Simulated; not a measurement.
# The crystal structure of CuF₂

CuF₂ in the monoclinic space group P2₁/c, a = 3.310 Å, b = 4.522 Å, c = 5.281 Å and β = 120.8°. Cell and atoms were relaxed with PBEsol with D3(BJ) dispersion.

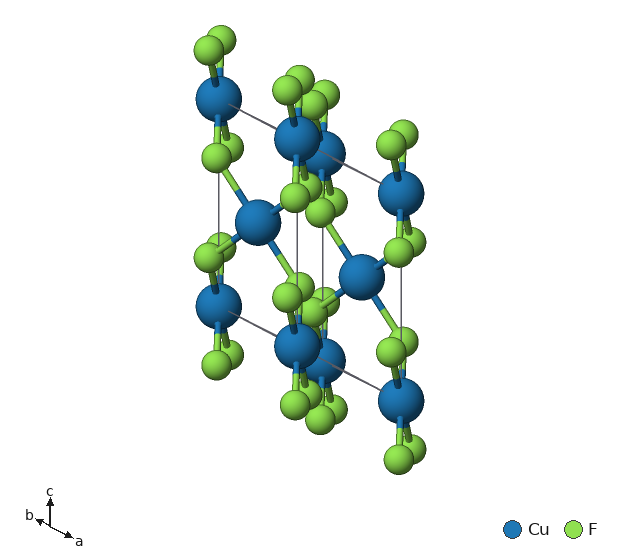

Atoms beyond the cell are drawn where they complete the neighbours of those inside.

## Exercises

1. How many F atoms surround each Cu, and how are they arranged?
2. And seen from F: to which atoms is it bound?
3. Which formula do these two numbers give?

## Answers

1. Four F, in a flat square, 1.89–1.91 Å away.
2. To two Cu.
3. Each Cu has 4 bonds to F and each F has 2 to Cu, so there are 4/2 = 2 F for each Cu: CuF₂.

Run time: 2.4 min on 4 threads of Arm Neoverse V1, shared host (cell relaxation, PBEsol+D3(BJ), spin-polarised, CuF2, 6 atoms, k-mesh 8×6×6, cutoff 420 eV).
